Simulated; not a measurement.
# The band structure of MoS₂

Two layers of MoS₂, with a = 3.169 Å in the plane. These bands were computed with PBE and spin–orbit coupling (a plane-wave cutoff of 420 eV and 12 × 12 × 1 k-points). Dots are the computed points. Zero is the top of the valence band.

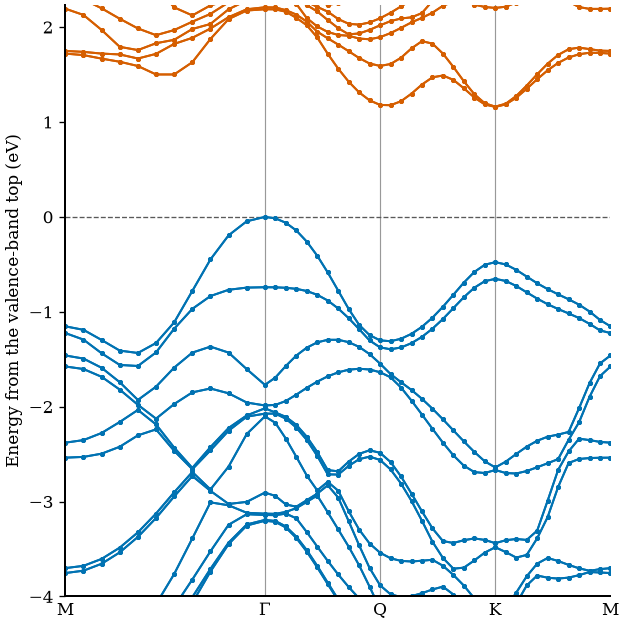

## Questions

1. Where on the path is the highest filled state?
2. Where is the bottom of the conduction band?
3. Is the gap on this path direct, and how large is it?

## Answers

1. At Γ.
2. At K.
3. Indirect, 1.16 eV; the smallest vertical gap is 1.64 eV.

Gaps from PBE tend to fall short of measured ones, often by a third or more.

Run time: 58 s on 4 threads of Intel Xeon Platinum 8488C (Sapphire Rapids), shared host (SCF, fields at the nuclei and bands, PBE+D3(BJ), spin-orbit, MoS2, 6 atoms, k-mesh 12×12×1, cutoff 420 eV).
